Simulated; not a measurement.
Single-point calculation of SnO2

- system: SnO2 (P1, 6 atoms in the cell)
- method: DFT r2SCAN, scalar-relativistic, plane waves, PAW, no spin polarisation

The structure derives from an entry of the Crystallography Open Database. It belongs to a series of runs on one base structure; here: all atoms moved at random, sigma 0.02 A a component. Figures and captions count atoms from 1; the log counts them from 0 in places.

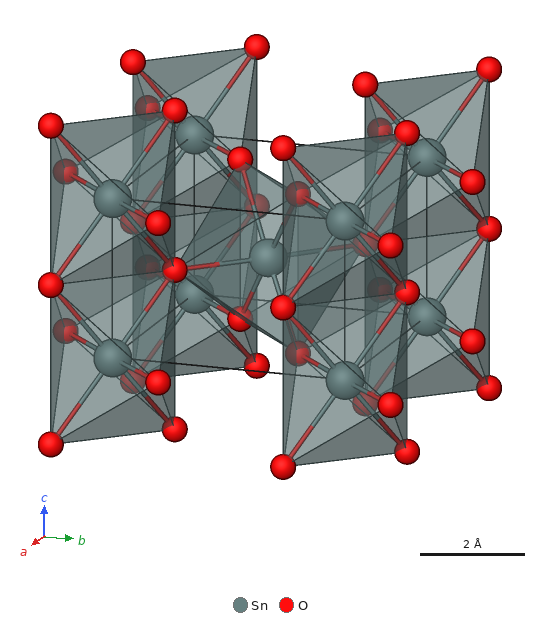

**Figure 1.** The structure as given in the input (polyhedral view of the cell of the calculation, seen slightly off an axis; polyhedra are completed across the faces of the cell).

## Input file
```yaml
crystal:
  lattice:
    - [4.7602164794, 0.0, 0.0]
    - [0.0, 4.7602164794, 0.0]
    - [0.0, 0.0, 3.2005650981]
  atoms:
    - { symbol: Sn, position: [0.0033159461, 0.003413343, -0.0022558243] }
    - { symbol: Sn, position: [0.501506622, 0.4959513915, 0.4953907671] }
    - { symbol: O, position: [0.3001441082, 0.3038111168, 0.0046774925] }
    - { symbol: O, position: [0.1979602226, 0.8057757111, 0.5048553451] }
    - { symbol: O, position: [0.6940085802, 0.691496737, -0.0004324893] }
    - { symbol: O, position: [0.8030645209, 0.1995517006, 0.497764709] }
basis:
  ecutwfc: 500
kpoints:
  mp_grid: { grid: [6, 6, 8] }
hamiltonian:
  xc: r2scan
scf:
  occupations: { method: gaussian, width: 0.05 }
output:
  forces: true
  stress: true
  eigenvalues: true
```

Run on 1 thread of Intel Xeon (Emerald Rapids), 32 GiB of memory available, shared host.

Launch command:
```bash
dft run input.yaml --threads 1 --pin off --max-ram 2560MiB --backend cpu --events-out ev --progress --plain --runs-dir out
```

## Output
```
Engine: dft, x86_64-unknown-linux-gnu
Pseudopotentials: kind: paw
Pseudopotential: Sn, paw, valence charge 14, recommended cutoff 500 eV (meta_gga), Sn.paw
Pseudopotential: O, paw, valence charge 6, recommended cutoff 500 eV (meta_gga), O.paw
Functional definition: r2SCAN
  parameter k0 = 0.174
  parameter k1 = 0.065
  parameter a1 = 4.9479
  exchange = r2scan_x(k0 = k0, k1 = k1, a1 = a1)
  correlation = r2scan_c
Crystal: 6 atoms, lattice volume = 72.524 Å³
Basis set: ecut = 500 eV, 1867 PW (Γ), exchange–correlation on 144×144×96 points (64 copies of the dense FFT grid, shifted against one another)
Bands: 32, of which v1, the nominal top of the filled ones, is band 26 counted from 1 (25 counted from 0)
Symmetry: 1 space group operations
Space group: P1 (ITA 1), of the structure as read, at distance tolerance 4.2e-5 Å
k-points: 148 of 288 (time reversal used)
Non-local potential: Sn, projectors of the file, l = 0: 2, l = 1: 2, l = 2: 2, l = 3: 2
Non-local potential: O, projectors of the file, l = 0: 2, l = 1: 2, l = 2: 1
PAW form: soft (Blöchl's): semilocal exchange-correlation on the pseudo side does not see the compensation charge
PAW frozen core: Sn, regenerated for the run's functional (the file was generated under x = pbe(κ = 0.804, μ = 0.2195149727645171), c = pbe(β = 0.06672455060314922))
PAW frozen core: O, regenerated for the run's functional (the file was generated under x = pbe(κ = 0.804, μ = 0.2195149727645171), c = pbe(β = 0.06672455060314922))
PAW one-centre angular grid: Sn, 590 points (default); XC on 249 of its mesh's 2787 points in the sphere
PAW one-centre angular grid: O, 302 points (default); XC on 160 Gauss nodes
Initial density: superposition of atomic densities (neutral atoms: chi_scale 0, normalization atom), corrected by the library's trained network
Initial wavefunctions: pseudopotential atomic-orbital guess
Functional: x = r2scan, c = r2scan; τ floored in thin density (d = 2e-4 eV/Å³)
SCF iter   1: F=—  HF=-14352.278316 eV  |F-HF|=—  |Δ(HF+E_count)|=         —  Δρ=1.03e-2  dr2=5.55e-2  dr2_τ=2.68e-1  ethr=1.77e-3  ⟨swp⟩=6.0  Hψ=20706  notcnv=0  defer=22
preconditioner: auto → Resta (q_TF=auto, 2.581 Å⁻¹)  ε∞=3.3  [insulator: Δε(μ)=1.765 eV  Ē_g=20.815 eV  σ=0.050 eV  W_gap=1.00  n_scr=18 (ndim 8)  ℏωp=31.4 eV  f_vac=0.028  D(μ)=0.00/eV (n_scr^D=0)  ε∞_Penn≈3.3]
SCF iter   2: F=—  HF=-14352.381363 eV  |F-HF|=—  |Δ(HF+E_count)|=   1.03e-1  Δρ=6.10e-3  dr2=1.49e-2  dr2_τ=9.85e-4  ethr=1.07e-4  ⟨swp⟩=2.0  Hψ=8915  notcnv=0  defer=262
SCF iter   3: F=—  HF=-14352.380377 eV  |F-HF|=—  |Δ(HF+E_count)|=   9.86e-4  Δρ=8.15e-4  dr2=4.55e-4  dr2_τ=1.01e-4  ethr=2.87e-5  ⟨swp⟩=1.0  Hψ=4474  notcnv=0  defer=114
automatic band count: iteration 3 solves 31 bands in place of 32: the levels show a gap, and the empty bands left out lie too high to hold charge; the band table lists the bands solved (type scf.n_extra_bands for more)
SCF iter   4: F=—  HF=-14352.380468 eV  |F-HF|=—  |Δ(HF+E_count)|=   9.13e-5  Δρ=3.04e-4  dr2=4.87e-5  dr2_τ=5.64e-6  ethr=8.75e-7  ⟨swp⟩=2.1  Hψ=6756  notcnv=0  defer=114
SCF iter   5: F=—  HF=-14352.380470 eV  |F-HF|=—  |Δ(HF+E_count)|=   2.14e-6  Δρ=1.32e-4  dr2=1.22e-5  dr2_τ=1.30e-6  ethr=9.37e-8  ⟨swp⟩=2.0  Hψ=6686  notcnv=0  defer=114
SCF iter   6: F=—  HF=-14352.380469 eV  |F-HF|=—  |Δ(HF+E_count)|=   1.64e-6  Δρ=5.63e-5  dr2=2.45e-6  dr2_τ=1.16e-7  ethr=2.35e-8  ⟨swp⟩=2.5  Hψ=6451  notcnv=0  defer=114
SCF iter   7: F=—  HF=-14352.380468 eV  |F-HF|=—  |Δ(HF+E_count)|=   5.81e-7  Δρ=1.28e-5  dr2=1.06e-7  dr2_τ=1.11e-8  ethr=4.71e-9  ⟨swp⟩=2.1  Hψ=6415  notcnv=0  defer=114
SCF iter   8: F=-14352.380468 eV  HF=-14352.380468 eV  |F-HF|=3.58e-9  |Δ(HF+E_count)|=   1.48e-9  Δρ=4.23e-6  dr2=1.26e-8  dr2_τ=9.35e-10  ethr=1.92e-10  ⟨swp⟩=8.9  Hψ=18622  notcnv=0
SCF 1 converged in 8 iterations: F = -14352.380468 eV  dr2 = 1.26e-8
  greatest PAW one-centre occupation: 0.996 electrons in one spin orbital (limit 2), on the Sn atom at site 1 (counted from 0), in its partial waves of l = 2
```

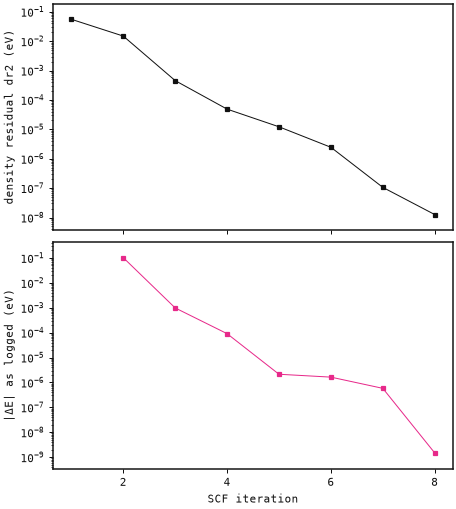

**Figure 2.** Convergence of the self-consistent field: density residual dr2 and size of the energy change against the SCF iteration. The residual falls at every step.

```
SCF converged after 8 iterations
Free energy (F): -14352.380468 eV
Harris-Foulkes:  -14352.380468 eV  (|F-HF|=3.58e-9)
Internal energy: -14352.380468 eV  (E = F + TS)
E sigma→0 (E₀):  -14352.380468 eV
Fermi energy:    9.750008 eV
--- Per-component energies (eV) ---
  E_band       = -165.238997
  E_kinetic    = 1085.594487
  E_local      = -2881.443910  (includes V_loc(G=0)·N_el)
  E_nonlocal   = 131.545240
  E_hartree    = 1499.907184
  E_xc         = -1035.764227
  E_vxc        = -622.613021  (∫ρ·V_xc dr)
  E_paw        = -8986.268754  (= ΣΔE_a)
  E_vpaw       = -917.440405  (= ΣTr[D̂ρ^β])
  E_aug_tail   = 0.003925  (compensation charges beyond the density's cutoff)
  E_vtau       = 39.296779  (kinetic-family band-sum trace: ∫τ·v_τ [+ j·A + Jᵃ·Aᵃ] dr)
  E_ewald      = -4167.297291
  E_core_change = 1.342876  (= ΣΔE_core)
  E_smearing   = -0.000000  (= −TS)
  E_closure    = -0.000000  (closes the sum)
  Σ components = -14352.380468   (vs F -14352.380468, Δ=0.00e0)
--- Forces (eV/Å), atoms counted from 1 ---
  atom   1  Sn    -0.56734529    -0.66319300     0.20682473
  atom   2  Sn    -0.34016823     0.52868013     0.39508913
  atom   3  O      0.46354562     0.41299266    -0.29273440
  atom   4  O     -0.23425632     0.15960655    -0.23893949
  atom   5  O      0.16522504     0.22896890    -0.11424491
  atom   6  O      0.51298234    -0.66705527     0.04401520
  max |Σ_I F_I| component: 1.68e-5 eV/Å
--- Stress (GPa, compression-positive) ---
        0.130561      -0.078156      -0.062857
       -0.078156       0.192965       0.380693
       -0.062856       0.380692      -0.657796
  P = ⅓ Tr σ = -0.1114 GPa (-1.114 kbar)
--- Band table (eV; the first three rows and the last of 148) ---
  k-point 0: bands = ["-12.8979", "-11.9673", "-11.7212", "-11.7116", "-11.6836", "-11.6676", "-11.5738", "-11.4829", "-11.4760", "-11.4323", "-10.8295", "-9.1661", "-9.1319", "-7.1313", "0.7418", "4.7844", "4.8512", "5.0231", "5.7412", "6.9869", "7.0764", "7.6593", "7.6807", "8.1008", "8.1161", "8.8917", "10.6083", "15.7221", "15.9152", "15.9612", "19.9372"]
  k-point 1: bands = ["-12.8258", "-11.8984", "-11.8744", "-11.8448", "-11.7031", "-11.6780", "-11.5683", "-11.5048", "-11.4762", "-11.4514", "-10.7470", "-8.9056", "-8.8654", "-7.2570", "0.7596", "4.8740", "4.9378", "4.9950", "5.8455", "6.0292", "6.9433", "7.1102", "7.1382", "8.1273", "8.1413", "8.7629", "11.5405", "16.0665", "16.5718", "16.5873", "19.0822"]
  k-point 2: bands = ["-12.6355", "-12.2198", "-12.1964", "-11.8054", "-11.6512", "-11.6039", "-11.5547", "-11.5408", "-11.4886", "-11.4762", "-10.4505", "-8.3562", "-8.3031", "-7.6426", "0.8585", "4.4423", "4.7040", "5.2748", "5.3246", "6.1080", "6.1285", "6.1606", "6.4798", "8.0161", "8.0336", "8.3992", "13.1596", "16.5259", "18.0464", "18.0551", "18.4856"]
  k-point 147: bands = ["-12.6021", "-12.5921", "-12.1637", "-12.1192", "-11.5910", "-11.5385", "-11.5247", "-11.4977", "-11.4756", "-11.4455", "-8.9651", "-8.8683", "-7.7319", "-7.6608", "0.9964", "1.0930", "3.9261", "3.9327", "6.2703", "6.3226", "6.6147", "6.6379", "7.9195", "7.9300", "8.0515", "8.0890", "14.1999", "14.3201", "18.5759", "18.6316", "20.6904"]
```

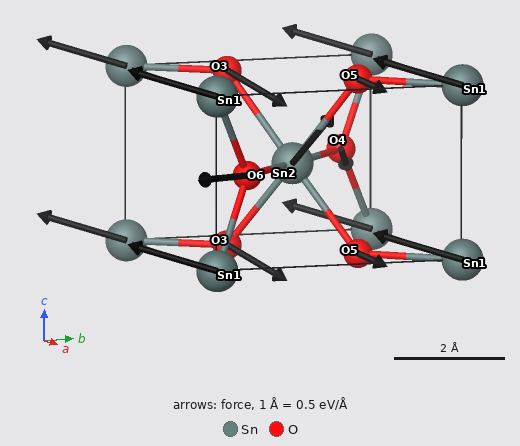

**Figure 3.** Forces on the atoms as black arrows (ball-and-stick view of the cell of the calculation, seen slightly off an axis; atoms are numbered from 1 in the order of the input). The largest act on Sn1 (0.90 eV/Å); O6 (0.84 eV/Å); Sn2 (0.74 eV/Å); O3 (0.69 eV/Å), among others. The geometry is not a stationary point of this energy.

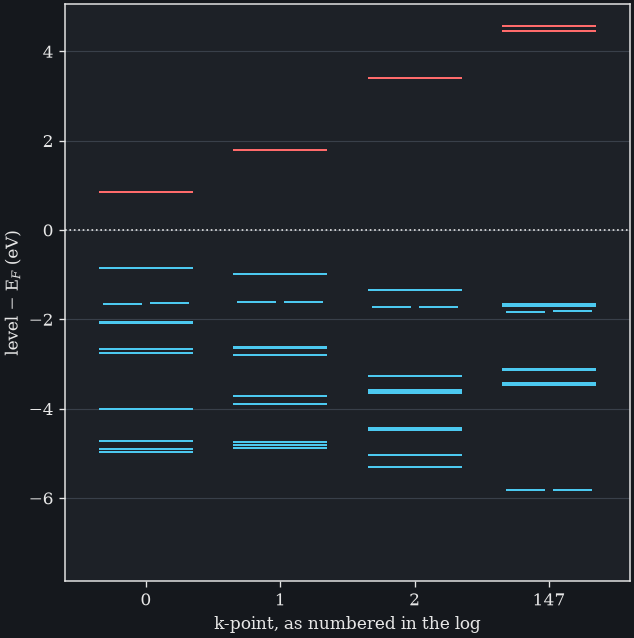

**Figure 4.** Kohn–Sham levels near the Fermi level (dotted) at the few k-points that the log prints; levels within 0.02 eV of each other stand side by side. Among these points the highest filled and lowest empty levels are 1.72 eV apart, which is the gap on the mesh.

## Key numbers

```json
{"quantity": "outcome", "value": "converged"}
{"quantity": "space group (tolerance 0.01 Å)", "value": "P1 (1)"}
{"quantity": "electrons treated", "value": "52"}
{"quantity": "free energy", "value": "−14352.3805 eV"}
{"quantity": "Fermi energy", "value": "9.750 eV"}
{"quantity": "gap on the k-point mesh", "value": "1.72 eV"}
{"quantity": "pressure", "value": "−0.11 GPa"}
{"quantity": "largest force (length of the vector)", "value": "0.897 eV/Å"}
{"quantity": "wall time", "value": "23 s"}
{"quantity": "peak memory", "value": "0.69 GiB"}
```
